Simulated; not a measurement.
# Nb2O5: a changed input and its effect

System: Nb2O5 (P1, 7 atoms in the cell).
Method of the first run: DFT r2SCAN, scalar-relativistic, plane waves, PAW, no spin polarisation.

The structure derives from a Materials Project entry. Text and figures count atoms from 1; the logs count them from 0 in places.

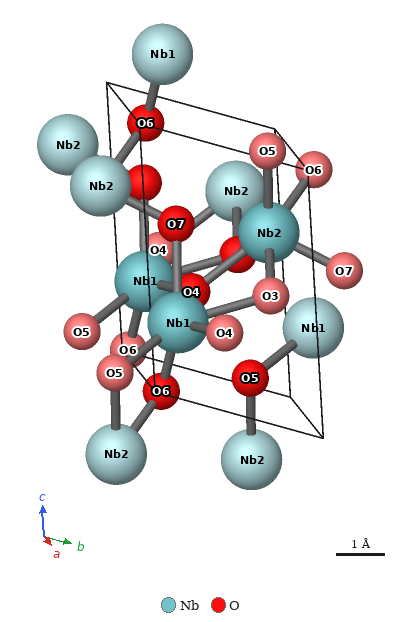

Fig. 1: The input geometry (ball-and-stick view of the cell of the calculation, set on other vectors, seen slightly off an axis; neighbours outside the cell are drawn fainter; atoms are numbered from 1 in the order of the input). An atom can appear more than once, as a periodic image.

### Input file, the first run
```yaml
crystal:
  lattice:
    - [3.0452813652, -2.5762338274, 0.0038412839]
    - [3.0452813652, 2.5762338274, 0.0038412839]
    - [-2.7522754385, 0.0, 5.0637536399]
  atoms:
    - { symbol: Nb, position: [0.7696467672, 0.8487933227, 0.7055789379] }
    - { symbol: Nb, position: [0.1512066773, 0.2303532328, 0.2944210621] }
    - { symbol: O, position: [0.7150326073, 0.3091048824, 0.4869950711] }
    - { symbol: O, position: [0.2065475607, 0.6643074575, 0.6339939934] }
    - { symbol: O, position: [0.1105506356, 0.2651964689, 0.9504327709] }
    - { symbol: O, position: [0.7589410208, 0.9135868541, 0.0235573713] }
    - { symbol: O, position: [0.3598300322, 0.817589929, 0.3399961488] }
basis:
  ecutwfc: 500
kpoints:
  mp_grid: { grid: [8, 8, 6] }
hamiltonian:
  xc: r2scan
scf:
  occupations: { method: gaussian, width: 0.05 }
output:
  forces: true
  stress: true
  eigenvalues: true
```

Command:
```bash
dft run input.yaml --threads 2 --pin off --max-ram 5120MiB --backend cpu --events-out ev --progress --plain --runs-dir out
```

Hardware: 2 threads of Intel Xeon @ 2.50GHz (Skylake/Cascade Lake), 189 GiB of memory available, shared host.

### Output, shortened to warnings, some set-up lines, iterations and results (the first run)
```
Basis set: ecut = 500 eV, 2031 PW (Γ), exchange–correlation on 120×120×180 points (64 copies of the dense FFT grid, shifted against one another)
Symmetry: 1 space group operations
k-points: 196 of 384 (time reversal used)
Initial density: superposition of atomic densities (neutral atoms: chi_scale 0, normalization atom), corrected by the library's trained network
[...]
SCF iter   1: F=—  HF=-11974.457162 eV  |F-HF|=—  |Δ(HF+E_count)|=         —  Δρ=2.08e-2  dr2=4.14e-1  dr2_τ=5.68e-1  ethr=1.77e-3  ⟨swp⟩=6.0  Hψ=27522  notcnv=0
SCF iter   2: F=—  HF=-11974.497906 eV  |F-HF|=—  |Δ(HF+E_count)|=   4.07e-2  Δρ=9.41e-3  dr2=2.36e-2  dr2_τ=2.53e-2  ethr=7.38e-4  ⟨swp⟩=3.0  Hψ=13377  notcnv=0  defer=341
SCF iter   3: F=—  HF=-11974.498591 eV  |F-HF|=—  |Δ(HF+E_count)|=   6.85e-4  Δρ=4.25e-3  dr2=6.42e-3  dr2_τ=6.71e-4  ethr=4.22e-5  ⟨swp⟩=2.0  Hψ=11442  notcnv=0  defer=145
SCF iter   4: F=—  HF=-11974.499258 eV  |F-HF|=—  |Δ(HF+E_count)|=   6.67e-4  Δρ=1.67e-3  dr2=1.35e-3  dr2_τ=1.82e-4  ethr=1.15e-5  ⟨swp⟩=2.6  Hψ=11288  notcnv=0  defer=145
SCF iter   5: F=—  HF=-11974.499227 eV  |F-HF|=—  |Δ(HF+E_count)|=   3.10e-5  Δρ=3.81e-4  dr2=8.08e-5  dr2_τ=1.44e-5  ethr=2.41e-6  ⟨swp⟩=2.0  Hψ=9655  notcnv=0  defer=145
SCF iter   6: F=—  HF=-11974.499256 eV  |F-HF|=—  |Δ(HF+E_count)|=   2.92e-5  Δρ=1.05e-4  dr2=1.07e-5  dr2_τ=8.72e-7  ethr=1.44e-7  ⟨swp⟩=2.2  Hψ=10610  notcnv=0  defer=145
SCF iter   7: F=—  HF=-11974.499260 eV  |F-HF|=—  |Δ(HF+E_count)|=   3.37e-6  Δρ=4.37e-5  dr2=1.48e-6  dr2_τ=2.30e-7  ethr=1.92e-8  ⟨swp⟩=2.1  Hψ=10289  notcnv=0  defer=145
SCF iter   8: F=—  HF=-11974.499260 eV  |F-HF|=—  |Δ(HF+E_count)|=  3.98e-10  Δρ=1.95e-5  dr2=2.98e-7  dr2_τ=3.57e-8  ethr=2.64e-9  ⟨swp⟩=2.0  Hψ=10324  notcnv=0  defer=145
SCF iter   9: F=-11974.499260 eV  HF=-11974.499260 eV  |F-HF|=2.04e-9  |Δ(HF+E_count)|=   2.91e-9  Δρ=5.11e-6  dr2=2.07e-8  dr2_τ=2.12e-9  ethr=1.79e-10  ⟨swp⟩=7.3  Hψ=24246  …
SCF 1 converged in 9 iterations: F = -11974.499260 eV  dr2 = 2.07e-8
SCF converged after 9 iterations
Free energy (F): -11974.499260 eV
Harris-Foulkes:  -11974.499260 eV  (|F-HF|=2.04e-9)
Internal energy: -11974.499260 eV  (E = F + TS)
E sigma→0 (E₀):  -11974.499260 eV
Fermi energy:    10.838569 eV
--- Per-component energies (eV) ---
  E_band       = -349.396994
  E_kinetic    = 1671.098196
  E_local      = -3642.214909  (includes V_loc(G=0)·N_el)
  E_nonlocal   = 467.146493
  E_hartree    = 1245.428736
  E_xc         = -707.921823
  E_vxc        = -1003.192073  (∫ρ·V_xc dr)
  E_paw        = -6976.901930  (= ΣΔE_a)
  E_vpaw       = -396.342472  (= ΣTr[D̂ρ^β])
  E_aug_tail   = 0.005087  (compensation charges beyond the density's cutoff)
  E_vtau       = 63.245079  (kinetic-family band-sum trace: ∫τ·v_τ [+ j·A + Jᵃ·Aᵃ] dr)
  E_ewald      = -4030.594543
  E_core_change = -0.544566  (= ΣΔE_core)
  E_smearing   = -0.000000  (= −TS)
  E_closure    = 0.000000  (closes the sum)
  Σ components = -11974.499260   (vs F -11974.499260, Δ=0.00e0)
--- Forces (eV/Å), atoms counted from 1 ---
  atom   1  Nb     1.65657292     0.76841200    -1.55140525
  atom   2  Nb     2.13055169     2.37915537    -1.11596873
  atom   3  O      0.14266336    -0.56042960    -0.13788226
  atom   4  O      0.03656107    -0.89375629    -0.04518977
  atom   5  O     -1.48031992    -0.42469046     0.90622805
  atom   6  O     -1.79496295     0.04117452     1.53543266
  atom   7  O     -0.69107366    -1.30994302     0.40874083
  max |Σ_I F_I| component: 7.75e-5 eV/Å
--- Stress (GPa, compression-positive) ---
        5.423400       2.644694       0.531346
        2.644696       8.200127      -1.334515
        0.531346      -1.334513       4.347614
  P = ⅓ Tr σ = 5.9904 GPa (59.904 kbar)
```

For the second run the input was changed thus:
```diff
-    - { symbol: O, position: [0.7150326073, 0.3091048824, 0.4869950711] }
-    - { symbol: O, position: [0.2065475607, 0.6643074575, 0.6339939934] }
-    - { symbol: O, position: [0.1105506356, 0.2651964689, 0.9504327709] }
-    - { symbol: O, position: [0.7589410208, 0.9135868541, 0.0235573713] }
-    - { symbol: O, position: [0.3598300322, 0.817589929, 0.3399961488] }
+    - { symbol: O, position: [0.7231559569, 0.2406378086, 0.5195073933] }
+    - { symbol: O, position: [0.2146709103, 0.5958403837, 0.6665063156] }
+    - { symbol: O, position: [0.1186739852, 0.1967293951, 0.9829450931] }
+    - { symbol: O, position: [0.7670643704, 0.8451197803, 0.0560696935] }
+    - { symbol: O, position: [0.3679533818, 0.7491228552, 0.372508471] }
```

Predict how the results change.

With the same functional and potentials, the second run lies 85.3 meV per atom higher. The gap on the mesh goes from 2.41 to 1.83 eV. The pressure goes from 5.99 to 1.19 GPa. The largest force goes from 3.383 to 6.042 eV/Å. The number of SCF iterations is the same.

### Output, shortened to warnings, some set-up lines, iterations and results (the second run)
```
Basis set: ecut = 500 eV, 2031 PW (Γ), exchange–correlation on 120×120×180 points (64 copies of the dense FFT grid, shifted against one another)
Symmetry: 1 space group operations
k-points: 196 of 384 (time reversal used)
Initial density: superposition of atomic densities (neutral atoms: chi_scale 0, normalization atom), corrected by the library's trained network
[...]
SCF iter   1: F=—  HF=-11973.864420 eV  |F-HF|=—  |Δ(HF+E_count)|=         —  Δρ=2.17e-2  dr2=4.73e-1  dr2_τ=5.54e-1  ethr=1.77e-3  ⟨swp⟩=6.1  Hψ=27842  notcnv=0
SCF iter   2: F=—  HF=-11973.902110 eV  |F-HF|=—  |Δ(HF+E_count)|=   3.77e-2  Δρ=1.05e-2  dr2=3.29e-2  dr2_τ=3.08e-2  ethr=8.45e-4  ⟨swp⟩=3.0  Hψ=13323  notcnv=0  defer=397
SCF iter   3: F=—  HF=-11973.901401 eV  |F-HF|=—  |Δ(HF+E_count)|=   7.08e-4  Δρ=4.53e-3  dr2=8.14e-3  dr2_τ=7.79e-4  ethr=5.87e-5  ⟨swp⟩=2.0  Hψ=11162  notcnv=0  defer=201
SCF iter   4: F=—  HF=-11973.901848 eV  |F-HF|=—  |Δ(HF+E_count)|=   4.46e-4  Δρ=1.70e-3  dr2=1.53e-3  dr2_τ=2.21e-4  ethr=1.45e-5  ⟨swp⟩=2.4  Hψ=10548  notcnv=0  defer=201
SCF iter   5: F=—  HF=-11973.901785 eV  |F-HF|=—  |Δ(HF+E_count)|=   6.22e-5  Δρ=3.97e-4  dr2=1.04e-4  dr2_τ=1.50e-5  ethr=2.73e-6  ⟨swp⟩=2.0  Hψ=9599  notcnv=0  defer=201
SCF iter   6: F=—  HF=-11973.901818 eV  |F-HF|=—  |Δ(HF+E_count)|=   3.28e-5  Δρ=1.49e-4  dr2=2.18e-5  dr2_τ=2.29e-6  ethr=1.86e-7  ⟨swp⟩=2.6  Hψ=10909  notcnv=0  defer=201
SCF iter   7: F=—  HF=-11973.901820 eV  |F-HF|=—  |Δ(HF+E_count)|=   2.07e-6  Δρ=7.80e-5  dr2=5.23e-6  dr2_τ=6.47e-7  ethr=3.89e-8  ⟨swp⟩=2.0  Hψ=9501  notcnv=0  defer=201
SCF iter   8: F=—  HF=-11973.901820 eV  |F-HF|=—  |Δ(HF+E_count)|=   1.99e-7  Δρ=2.58e-5  dr2=5.52e-7  dr2_τ=6.87e-8  ethr=9.34e-9  ⟨swp⟩=2.0  Hψ=9964  notcnv=0  defer=201
SCF iter   9: F=-11973.901820 eV  HF=-11973.901820 eV  |F-HF|=6.90e-9  |Δ(HF+E_count)|=   5.18e-8  Δρ=7.87e-6  dr2=5.16e-8  dr2_τ=5.50e-9  ethr=1.79e-10  ⟨swp⟩=8.8  Hψ=26063  …
SCF 1 converged in 9 iterations: F = -11973.901820 eV  dr2 = 5.16e-8
SCF converged after 9 iterations
Free energy (F): -11973.901820 eV
Harris-Foulkes:  -11973.901820 eV  (|F-HF|=6.90e-9)
Internal energy: -11973.901820 eV  (E = F + TS)
E sigma→0 (E₀):  -11973.901820 eV
Fermi energy:    10.820424 eV
--- Per-component energies (eV) ---
  E_band       = -346.910286
  E_kinetic    = 1666.351423
  E_local      = -3579.805177  (includes V_loc(G=0)·N_el)
  E_nonlocal   = 466.644540
  E_hartree    = 1216.700320
  E_xc         = -706.683666
  E_vxc        = -1001.348153  (∫ρ·V_xc dr)
  E_paw        = -6976.154430  (= ΣΔE_a)
  E_vpaw       = -395.287407  (= ΣTr[D̂ρ^β])
  E_aug_tail   = 0.005048  (compensation charges beyond the density's cutoff)
  E_vtau       = 63.127086  (kinetic-family band-sum trace: ∫τ·v_τ [+ j·A + Jᵃ·Aᵃ] dr)
  E_ewald      = -4060.415312
  E_core_change = -0.544566  (= ΣΔE_core)
  E_smearing   = -0.000000  (= −TS)
  E_closure    = -0.000000  (closes the sum)
  Σ components = -11973.901820   (vs F -11973.901820, Δ=0.00e0)
--- Forces (eV/Å), atoms counted from 1 ---
  atom   1  Nb    -2.64128438    -2.11683919     0.95308207
  atom   2  Nb    -3.79110290    -2.27563772     4.11810222
  atom   3  O     -0.12212024     0.81102215    -0.07216819
  atom   4  O      0.03888512     1.74010399     0.15513639
  atom   5  O      3.55700028     0.51229883    -3.22972727
  atom   6  O      2.12455195     0.47452521    -0.96340180
  atom   7  O      0.83408002     0.85438404    -0.96099368
  max |Σ_I F_I| component: 1.43e-4 eV/Å
--- Stress (GPa, compression-positive) ---
       -0.578331      -2.939456      -1.550083
       -2.939455      -8.142547       3.235762
       -1.550083       3.235771      12.304523
  P = ⅓ Tr σ = 1.1945 GPa (11.945 kbar)
```

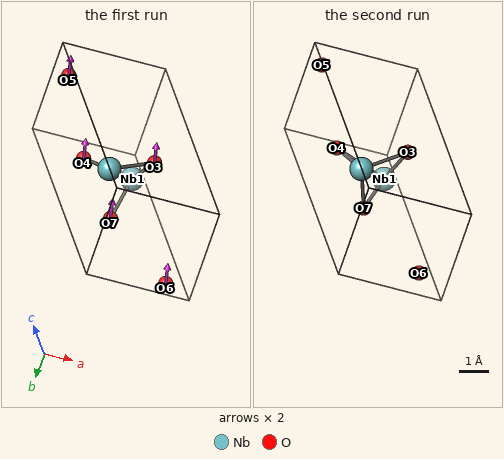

Fig. 2: The two input geometries at one scale (ball-and-stick view of the cell of the calculation, seen at an oblique angle). The pink arrows on the first give the shifts of the atoms relative to the cell, magnified 2 times. The largest moves, 0.37 Å, are those of O atoms. Nb stays in place. The lattice vectors keep their values. Among the contacts that change: Nb–O 2.521 → 2.146 Å, Nb–O 1.781 → 2.105 Å, Nb–O 2.508 → 2.206 Å, Nb–O 1.984 → 1.708 Å.

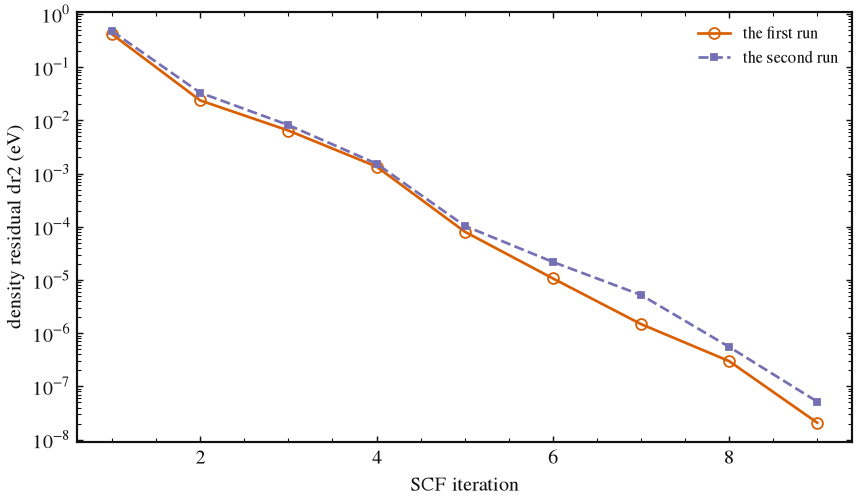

Fig. 3: Convergence of the two runs: density residual dr2 against the SCF iteration. The first run takes 9 iterations in all, and the second run takes 9.

### The two runs side by side

| quantity | the first run | the second run |
| --- | --- | --- |
| outcome | converged | converged |
| free energy per atom (eV) | −1710.6428 | −1710.5574 |
| gap on the mesh (eV) | 2.41 | 1.83 |
| pressure (GPa) | 5.99 | 1.19 |
| largest force (eV/Å) | 3.383 | 6.042 |
| SCF iterations | 9 | 9 |
| irreducible k-points | 196 | 196 |
| plane waves at Γ | 2031 | 2031 |
| wall time (shared host) | 87 s | 85 s |
